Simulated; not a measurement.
# P2F (quartet): trial inputs and their diagnosis at a displaced geometry (v1)

3 inputs are run for P2F (quartet) as typed; the log has to tell whether the result can be used and what must change.

The runs use an electronic-structure code, Gaussian basis; the settings change from run to run.

33 further runs of the same task are left out: 11 for a known fault of the program, 10 that didn't finish, 12 set aside as unsound or not needed.

## (1) The system

The geometry is a PBE0/def2-TZVP stationary point (not a proven minimum) with its atoms shifted at random (size 0.040 Å).

3 atoms, charge 0, spin multiplicity 4.

Atoms are counted from 1 here; the program's logs count them from 0.

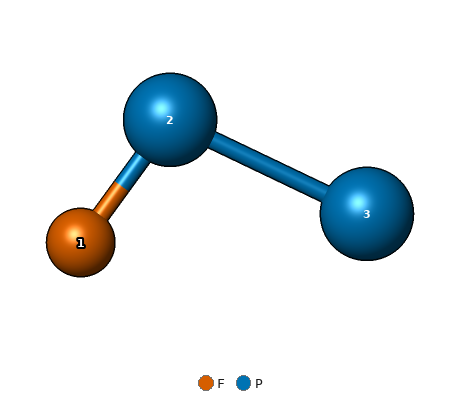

The structure; fluorine orange, phosphorus blue; atoms are numbered from 1 in the order of the file.

Geometry (Å):

```xyz
3
charge 0, multiplicity 4
F    -0.0177   -0.7815    1.4317
P    -0.0185    0.6111    0.6480
P     0.0294   -0.1318   -1.5262
```

## (2) Attempt 1

in.yaml reads:

```yaml
crystal:
  periodic: [false, false, false]
  atoms:
    - {symbol: F, position_ang: [-0.017716, -0.781546, 1.431700]}
    - {symbol: P, position_ang: [-0.018549, 0.611144, 0.648028]}
    - {symbol: P, position_ang: [0.029415, -0.131766, -1.526191]}
basis:
  gaussian: {orbitals: def2-SVP}
magnetization: {spin_polarized: false, initial_magnetization: 3}
correlation: {active_space: {window: {electrons: 6, orbitals: 5}}}
```

Command:

```bash
$ dft run in.yaml --threads 1 --pin off --events-out ev --progress --plain --max-ram 2393MiB
```

The log of the run:

```text
Functional definition: HF
  name "HF"
  cite "Fock, Z. Phys. 61, 126 (1930) doi:10.1007/BF01340294"
  parent pbe
  exchange = exact_x
  correlation = 0
448 factors; integrals over basis functions are off by at most 9.1e-4 eV
mean field evaluation 1: about -21238.9788 eV, gradient 2.2e1 eV
mean field evaluation 2: about -21239.0042 eV, gradient 2.2e1 eV
mean field evaluation 4: about -21240.2410 eV, gradient 2.1e0 eV
mean field evaluation 8: about -21240.2610 eV, gradient 1.1e-1 eV
mean field evaluation 16: about -21240.1344 eV, gradient 2.0e0 eV
mean field -21240.26115215 eV, -780.5652001756 hartree, gradient 2.4e-6 eV, S^2 3.750000; 2 other end points of the search recorded, 0 dependent functions left out
reference -21240.26115215 eV, -780.5652001756 hartree; 21, 18 occupied and 29, 32 virtual orbitals, 448 factors
Error: 6 electrons in 5 orbitals form no window around the highest filled level of the reference
```

Wall time 2.1 s (1 thread of Intel Xeon at 2.50GHz, shared host).

What is wrong: The run stopped with an error. The active window can't be built from these electrons and orbitals. Cure: choose counts that fit the spin, the electrons and the basis.

## (3) Attempt 2

in.yaml reads:

```yaml
crystal:
  periodic: [false, false, false]
  atoms:
    - {symbol: F, position_ang: [-0.017716, -0.781546, 1.431700]}
    - {symbol: P, position_ang: [-0.018549, 0.611144, 0.648028]}
    - {symbol: P, position_ang: [0.029415, -0.131766, -1.526191]}
basis:
  gaussian: {orbitals: cc-pVDZ}
magnetization: {spin_polarized: false, initial_magnetization: 3}
hamiltonian: {pseudopotentials: {relativity: scalar}}
correlation: {method: ccsd_t, frozen_orbitals: {F: 9}}
accuracy: high
output: {forces: true}
```

Launched as before.

The log of the run:

```text
Functional definition: HF
  name "HF"
  cite "Fock, Z. Phys. 61, 126 (1930) doi:10.1007/BF01340294"
  parent pbe
  exchange = exact_x
  correlation = 0
Error: "frozen_orbitals" has no count for P
```

Wall time 0.13 s (1 thread of Intel Xeon at 2.50GHz, shared host).

Diagnosis: The run was refused. The frozen-orbital counts are incomplete or too large. To mend it, leave frozen_orbitals out, or give each element a count that its core has.

## (4) Attempt 3

in.yaml reads:

```yaml
crystal:
  periodic: [false, false, false]
  atoms:
    - {symbol: F, position_ang: [-0.017716, -0.781546, 1.431700]}
    - {symbol: P, position_ang: [-0.018549, 0.611144, 0.648028]}
    - {symbol: P, position_ang: [0.029415, -0.131766, -1.526191]}
basis:
  gaussian: {orbitals: 6-31G, point_charges: [{charge: -0.50, position_ang: [2.792, 0.305, -0.698]}]}
magnetization: {spin_polarized: false, initial_magnetization: 3}
correlation: {method: full_ci, electrons: outside_noble_gas}
```

Same command.

The log of the run:

```text
Error: YAML parse error: error: line 10 column 23: unknown variant `full_ci`, expected one of mp2, rpa, ccsd, ccsd_t, bccd, bccd_t, ccsdt, ccsdt_q, ccsdt_q_b, ccsdtq, fci, sc_nevpt2, fic_nevpt4_sd, fic_mrcisd_q, fic_mrcisd_q_relaxed
  --> <input>:10:23
   |
 8 |   gaussian: {orbitals: 6-31G, point_charges: [{charge: -0.50, position_ang: [2.792, 0.3…
 9 | magnetization: {spin_polarized: false, initial_magnetization: 3}
10 | correlation: {method: full_ci, electrons: outside_noble_gas}
   |                       ^ unknown variant `full_ci`, expected one of mp2, rpa, ccsd, ccsd_t, bccd, bccd_t, ccsdt, ccsdt_q, ccsdt_q_b, ccsdtq, fci, sc_nevpt2, fic_nevpt4_sd, fic_mrcisd_q, fic_mrcisd_q_relaxed
```

Wall time 0.04 s (1 thread of Intel Xeon at 2.50GHz, shared host).

What is wrong: The run was refused. The method's name isn't one that the program knows. Cure: name one from the list in the message.

## (5) Summary

```
attempt                    level                ended                                                               cause    time
      1     CASSCF(6,5)/def2-SVP  stopped by an error  the active window can't be built from these electrons and orbitals   2.1 s
      2  CCSD(T) on ROHF/cc-pVDZ              refused               the frozen-orbital counts are incomplete or too large  0.13 s
      3          'full_ci'/6-31G              refused                  the method's name isn't one that the program knows  0.04 s
```

1 stopped by an error, 2 refused.
